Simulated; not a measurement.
# C₃H₆BN: single points with varied inputs, part 2 of 2

Gaussian basis; the settings change from run to run.

**6. B2PLYP/def2-SVP**

in.yaml reads:

```yaml
crystal:
  periodic: [false, false, false]
  atoms:
    - {symbol: C, position_ang: [-1.362168, 1.133127, 0.170901]}
    - {symbol: C, position_ang: [-0.345935, 0.299956, 0.000537]}
    - {symbol: C, position_ang: [0.452135, -0.638674, 0.893873]}
    - {symbol: B, position_ang: [1.232314, -0.937322, -0.468030]}
    - {symbol: N, position_ang: [0.398131, -0.026902, -1.146945]}
    - {symbol: H, position_ang: [-1.808884, 1.249353, 1.148955]}
    - {symbol: H, position_ang: [-1.769164, 1.712843, -0.649299]}
    - {symbol: H, position_ang: [-0.135993, -1.449630, 1.328021]}
    - {symbol: H, position_ang: [1.001937, -0.135803, 1.691910]}
    - {symbol: H, position_ang: [2.132081, -1.604405, -0.873227]}
    - {symbol: H, position_ang: [0.270844, 0.340557, -2.076094]}
basis:
  gaussian: {orbitals: def2-SVP}
hamiltonian: {xc: {name: B2PLYP}}
output: {forces: true}
```

Launch:

```
$ dft run in.yaml --threads 2 --pin off --events-out ev --progress --plain --max-ram 4352MiB
```

The log of the run, cut to the lines that bear on the results:

```text
Functional definition: B2PLYP
  name "B2PLYP"
  cite "Grimme, J. Chem. Phys. 124, 034108 (2006) doi:10.1063/1.2148954"
  cite "Becke, Phys. Rev. A 38, 3098 (1988) doi:10.1103/PhysRevA.38.3098"
  cite "Lee, Yang & Parr, Phys. Rev. B 37, 785 (1988) doi:10.1103/PhysRevB.37.785"
[...]
1033 factors; integrals over basis functions are off by at most 1.4e-3 eV
[...]
mean field -5358.91691822 eV, -196.9365643401 hartree, gradient 7.9e-6 eV, S^2 0.000000; 0 other end points of the search recorded, 0 dependent functions left out
5 core orbitals not correlated: weight in the atoms' cores, before any rotation towards them, 1.000 or more for the frozen orbitals, at most 0.000 for the correlated occupied ones
reference -5358.91707407 eV, -196.9365700677 hartree; 13, 13 occupied and 82, 82 virtual orbitals, 1033 factors
second order -21.59508125 eV of doubles, -0.00000000 eV of singles
[...]
Atom 1 at    -0.345935     0.299956     0.000537 Å, force     0.257709    -0.240153     0.060151 eV/Å
Atom 2 at     0.452135    -0.638674     0.893873 Å, force     0.015284    -0.031062     0.064709 eV/Å
Atom 3 at     1.232314    -0.937322    -0.468030 Å, force     0.098711    -0.075487    -0.036220 eV/Å
Atom 4 at     0.398131    -0.026902    -1.146945 Å, force     0.098889    -0.031724    -0.194484 eV/Å
Atom 5 at    -1.808884     1.249353     1.148955 Å, force    -0.124308     0.033474     0.267855 eV/Å
Atom 6 at    -1.769164     1.712843    -0.649299 Å, force    -0.103311     0.151226    -0.223352 eV/Å
Atom 7 at    -0.135993    -1.449630     1.328021 Å, force    -0.146182    -0.221921     0.119481 eV/Å
Atom 8 at     1.001937    -0.135803     1.691910 Å, force     0.153028     0.123350     0.215103 eV/Å
Atom 9 at     2.132081    -1.604405    -0.873227 Å, force     0.157464    -0.120973    -0.055737 eV/Å
Atom 10 at     0.270844     0.340557    -2.076094 Å, force    -0.035720     0.108518    -0.280070 eV/Å
Dipole moment:    -0.033396     0.079124    -0.181335 e Å
```

Wall time 4 s (2 threads of AMD EPYC 9B14, shared host).

Largest force 0.485 eV/Å, dipole 0.96 D.

**7. B2GP-PLYP/6-31++G****

This run has the search for lower states set to off.

in.yaml, as its differences from that of step 6:

```diff
@@ -15,4 +15,5 @@
 basis:
-  gaussian: {orbitals: def2-SVP}
-hamiltonian: {xc: {name: B2PLYP}}
+  gaussian: {orbitals: "6-31++G**"}
+hamiltonian: {xc: {name: B2GP-PLYP}}
+scf: {lower_state_search: off}
 output: {forces: true}
```

Same command.

The log of the run, cut to the lines that bear on the results:

```text
Functional definition: B2GP-PLYP
  name "B2GP-PLYP"
  cite "Karton, Tarnopolsky, Lamère, Schatz & Martin, J. Phys. Chem. A 112, 12868 (2008) doi:10.1021/jp801805p"
  cite "Becke, Phys. Rev. A 38, 3098 (1988) doi:10.1103/PhysRevA.38.3098"
  cite "Lee, Yang & Parr, Phys. Rev. B 37, 785 (1988) doi:10.1103/PhysRevB.37.785"
[...]
1190 factors; integrals over basis functions are off by at most 1.0e-3 eV
[...]
mean field -5360.28339492 eV, -196.9867814328 hartree, gradient 3.8e-6 eV, S^2 0.000000; 0 other end points of the search recorded, 0 dependent functions left out
5 core orbitals not correlated: weight in the atoms' cores, before any rotation towards them, 1.000 or more for the frozen orbitals, at most 0.000 for the correlated occupied ones
reference -5360.28356122 eV, -196.9867875442 hartree; 13, 13 occupied and 113, 113 virtual orbitals, 1190 factors
[...]
Atom 2 at     0.452135    -0.638674     0.893873 Å, force     0.054917    -0.132719     0.307660 eV/Å
Atom 3 at     1.232314    -0.937322    -0.468030 Å, force     0.355472    -0.286156    -0.078361 eV/Å
Atom 4 at     0.398131    -0.026902    -1.146945 Å, force     0.092743     0.044880    -0.452077 eV/Å
Atom 5 at    -1.808884     1.249353     1.148955 Å, force     0.024615    -0.000864    -0.074111 eV/Å
Atom 6 at    -1.769164     1.712843    -0.649299 Å, force     0.015999    -0.032012     0.065142 eV/Å
Atom 7 at    -0.135993    -1.449630     1.328021 Å, force     0.023346     0.036099    -0.017907 eV/Å
Atom 8 at     1.001937    -0.135803     1.691910 Å, force    -0.025241    -0.020190    -0.033522 eV/Å
Atom 9 at     2.132081    -1.604405    -0.873227 Å, force    -0.134090     0.099237     0.060900 eV/Å
Atom 10 at     0.270844     0.340557    -2.076094 Å, force     0.005718     0.008619    -0.048848 eV/Å
Dipole moment:    -0.003299     0.047526    -0.161341 e Å
Checks for a lower state left out: starts, cluster_reference, orbital_swaps, neighbouring_geometries, increment
```

Wall time 6.5 s (2 threads of AMD EPYC 9B14, shared host).

Largest force 0.633 eV/Å, dipole 0.81 D.

**8. r2SCAN0/ANO-RCC-VTZP**

Set apart from the defaults: charge -1, multiplicity 2, density fitting with def2-universal-jkfit, D3(BJ) with three-body dispersion.

in.yaml, as its differences from that of step 7:

```diff
@@ -15,5 +15,5 @@
 basis:
-  gaussian: {orbitals: "6-31++G**"}
-hamiltonian: {xc: {name: B2GP-PLYP}}
-scf: {lower_state_search: off}
-output: {forces: true}
+  gaussian: {orbitals: ANO-RCC-VTZP, fitting: {mean_field: def2-universal-jkfit}}
+total_charge: -1
+magnetization: {spin_polarized: true, initial_magnetization: 1}
+hamiltonian: {xc: {name: r2SCAN0}, dispersion: d3bjatm}
```

The command is unchanged.

The log of the run, cut to the lines that bear on the results:

```text
Functional definition: r2SCAN0
  name "r2SCAN0"
  cite "Bursch, Neugebauer, Ehlert & Grimme, J. Chem. Phys. 156, 134105 (2022) doi:10.1063/5.0086040"
  cite "Furness, Kaplan, Ning, Perdew & Sun, J. Phys. Chem. Lett. 11, 8208 (2020) doi:10.1021/acs.jpclett.0c02405"
  cite "Furness, Kaplan, Ning, Perdew & Sun, J. Phys. Chem. Lett. 11, 9248 (2020) doi:10.1021/acs.jpclett.0c03077"
  parent r2scan
[...]
485 factors; integrals over basis functions are off by at most 9.2e-1 eV
[...]
mean field -5374.31595582 eV, -197.5024685342 hartree, gradient 1.1e-5 eV, S^2 0.750192; 10 other end points of the search recorded, 0 dependent functions left out
reference -5374.31598752 eV, -197.5024696991 hartree; 19, 18 occupied and 215, 216 virtual orbitals, 485 factors
Total energy: -5374.38178835 eV, -197.5048878351 hartree
Relativity: scalar
```

Run time: 57 s. Hardware: 2 threads of AMD EPYC 9B14, shared host; peak memory 0.93 GiB.

⟨S²⟩ 0.750.

**9. r2SCANh/def2-mTZVP**

Set apart from the defaults: D3(BJ) dispersion.

in.yaml, as its differences from that of step 8:

```diff
@@ -15,5 +15,3 @@
 basis:
-  gaussian: {orbitals: ANO-RCC-VTZP, fitting: {mean_field: def2-universal-jkfit}}
-total_charge: -1
-magnetization: {spin_polarized: true, initial_magnetization: 1}
-hamiltonian: {xc: {name: r2SCAN0}, dispersion: d3bjatm}
+  gaussian: {orbitals: def2-mTZVP}
+hamiltonian: {xc: {name: r2SCANh}, dispersion: d3bj}
```

The command is unchanged.

The log of the run, cut to the lines that bear on the results:

```text
Warning: the engine holds no damping parameters fitted to this dispersion correction and functional, so the run takes those fitted to r2scanh beside the three-body term, which d3bj leaves out (hamiltonian.dispersion, under Limitations)
Functional definition: r2SCANh
  name "r2SCANh"
  cite "Bursch, Neugebauer, Ehlert & Grimme, J. Chem. Phys. 156, 134105 (2022) doi:10.1063/5.0086040"
  cite "Furness, Kaplan, Ning, Perdew & Sun, J. Phys. Chem. Lett. 11, 8208 (2020) doi:10.1021/acs.jpclett.0c02405"
  cite "Furness, Kaplan, Ning, Perdew & Sun, J. Phys. Chem. Lett. 11, 9248 (2020) doi:10.1021/acs.jpclett.0c03077"
  parent r2scan
[...]
1128 factors; their error is unknown
[...]
mean field -5372.57776167 eV, -197.4385910772 hartree, gradient 3.6e-5 eV, S^2 0.000000; 0 other end points of the search recorded, 0 dependent functions left out
reference -5372.57777376 eV, -197.4385915215 hartree; 18, 18 occupied and 95, 95 virtual orbitals, 1128 factors
Total energy: -5372.63801174 eV, -197.4408052265 hartree
```

It took 2.1 s on 2 threads of AMD EPYC 9B14, shared host.

**10. CAM-B3LYP/cc-pVTZ-DK**

This run has multiplicity 3, atoms shaken by 0.03 Å, D3(BJ) dispersion.

in.yaml reads:

```yaml
crystal:
  periodic: [false, false, false]
  atoms:
    - {symbol: C, position_ang: [-1.361994, 1.185167, 0.151582]}
    - {symbol: C, position_ang: [-0.376202, 0.288422, 0.004619]}
    - {symbol: C, position_ang: [0.424340, -0.654653, 0.866050]}
    - {symbol: B, position_ang: [1.218665, -0.950899, -0.481826]}
    - {symbol: N, position_ang: [0.375455, -0.063726, -1.141331]}
    - {symbol: H, position_ang: [-1.843655, 1.288370, 1.125317]}
    - {symbol: H, position_ang: [-1.783910, 1.688111, -0.681767]}
    - {symbol: H, position_ang: [-0.181445, -1.404402, 1.340541]}
    - {symbol: H, position_ang: [1.022976, -0.077198, 1.677125]}
    - {symbol: H, position_ang: [2.152242, -1.627336, -0.898980]}
    - {symbol: H, position_ang: [0.285332, 0.334066, -2.095096]}
basis:
  gaussian: {orbitals: cc-pVTZ-DK}
magnetization: {spin_polarized: true, initial_magnetization: 2}
hamiltonian: {xc: {name: CAM-B3LYP}, dispersion: d3bj}
output: {forces: true}
```

The command is unchanged.

The log of the run, cut to the lines that bear on the results:

```text
Functional definition: CAM-B3LYP
  name "CAM-B3LYP"
  cite "Yanai, Tew & Handy, Chem. Phys. Lett. 393, 51 (2004) doi:10.1016/j.cplett.2004.06.011"
  cite "Iikura, Tsuneda, Yanai & Hirao, J. Chem. Phys. 115, 3540 (2001) doi:10.1063/1.1383587"
  cite "Becke, Phys. Rev. A 38, 3098 (1988) doi:10.1103/PhysRevA.38.3098"
  cite "Lee, Yang & Parr, Phys. Rev. B 37, 785 (1988) doi:10.1103/PhysRevB.37.785"
  cite "Vosko, Wilk & Nusair, Can. J. Phys. 58, 1200 (1980) doi:10.1139/p80-159"
[...]
  # Exact exchange under (alpha + beta erf(omega r))/r, Becke's under what is left of 1/r.
[...]
1246 factors; their error is unknown
330 factors; integrals over basis functions are off by at most 1.4e-5 eV
[...]
mean field -5371.53765959 eV, -197.4003680308 hartree, gradient 5.3e-5 eV, S^2 2.009128; 0 other end points of the search recorded, 0 dependent functions left out
[...]
Atom 1 at    -0.376202     0.288422     0.004619 Å, force     6.512842    -5.878849    -1.966990 eV/Å
Atom 2 at     0.424340    -0.654653     0.866050 Å, force     0.656548     1.757442     1.542262 eV/Å
Atom 3 at     1.218665    -0.950899    -0.481826 Å, force     1.544879    -1.586419     0.152248 eV/Å
Atom 4 at     0.375455    -0.063726    -1.141331 Å, force    -1.665173     2.100253    -1.020353 eV/Å
Atom 5 at    -1.843655     1.288370     1.125317 Å, force     0.096807     0.092491    -0.462473 eV/Å
Atom 6 at    -1.783910     1.688111    -0.681767 Å, force    -0.407595     0.353478    -0.456882 eV/Å
Atom 7 at    -0.181445    -1.404402     1.340541 Å, force    -0.039173    -0.539200     0.317562 eV/Å
Atom 8 at     1.022976    -0.077198     1.677125 Å, force    -0.836167    -1.060050    -1.142981 eV/Å
Atom 9 at     2.152242    -1.627336    -0.898980 Å, force    -0.730765     0.538348     0.322307 eV/Å
Atom 10 at     0.285332     0.334066    -2.095096 Å, force     0.087124    -0.460204     1.054373 eV/Å
Dipole moment:    -0.265821     0.260772    -0.174720 e Å
```

Run time: 8 s. Hardware: 2 threads of AMD EPYC 9B14, shared host; peak memory 0.82 GiB.

Largest force 8.991 eV/Å, dipole 1.98 D, ⟨S²⟩ 2.009.

**11. The runs in one table**

```tsv
level	charge	multiplicity	geometry	functions	energy (eV)	time
wB97M-V/cc-pVTZ	1	2	scaled	234	-5364.719	14 s
MP2/pcseg-2	0	1	relaxed	234	-5362.305	3 s
revPBE0/aug-pcseg-2	1	2	relaxed	368	-5366.270	17 s
SVWN5/6-31++G**	1	2	shaken, point charge	131	-5308.681	2.7 s
B2PLYP/def2-SVP	0	1	relaxed	100	-5364.748	4 s
B2GP-PLYP/6-31++G**	0	1	relaxed	131	-5367.776	6.5 s
r2SCAN0/ANO-RCC-VTZP	-1	2	relaxed	234	-5374.382	57 s
r2SCANh/def2-mTZVP	0	1	relaxed	113	-5372.638	2.1 s
CAM-B3LYP/cc-pVTZ-DK	0	3	shaken	234	-5371.696	8 s
```

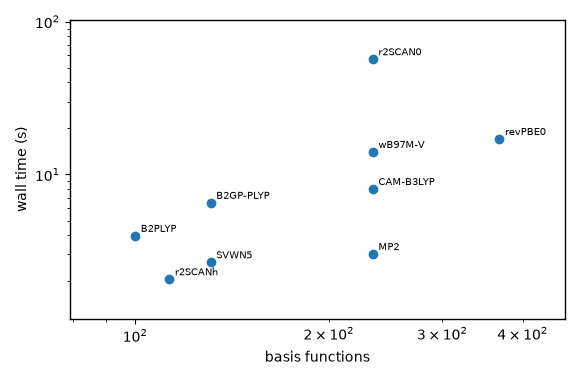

Wall time against the number of basis functions (shared host).

**12. Outcome**

The summary covers parts 1 to 2.

| quantity | value |
| --- | --- |
| runs | 9 |
| quickest | r2SCANh/def2-mTZVP, 2.1 s |
| slowest | r2SCAN0/ANO-RCC-VTZP, 57 s |
| spread of total energies, same state and geometry | 10.3 eV |
| dipole, same state and geometry | 0.81 to 0.96 D |

In words: Run time spans a factor of 27, from r2SCANh/def2-mTZVP to r2SCAN0/ANO-RCC-VTZP. The jobs differ in tasks and options as well as level. The totals spread over 10 eV; they can't be compared across methods or bases. At the PBE0-D4/def2-TZVP geometry and in the same state, runs without warnings or point charges leave forces up to 0.63 eV/Å (B2GP-PLYP/6-31++G**).
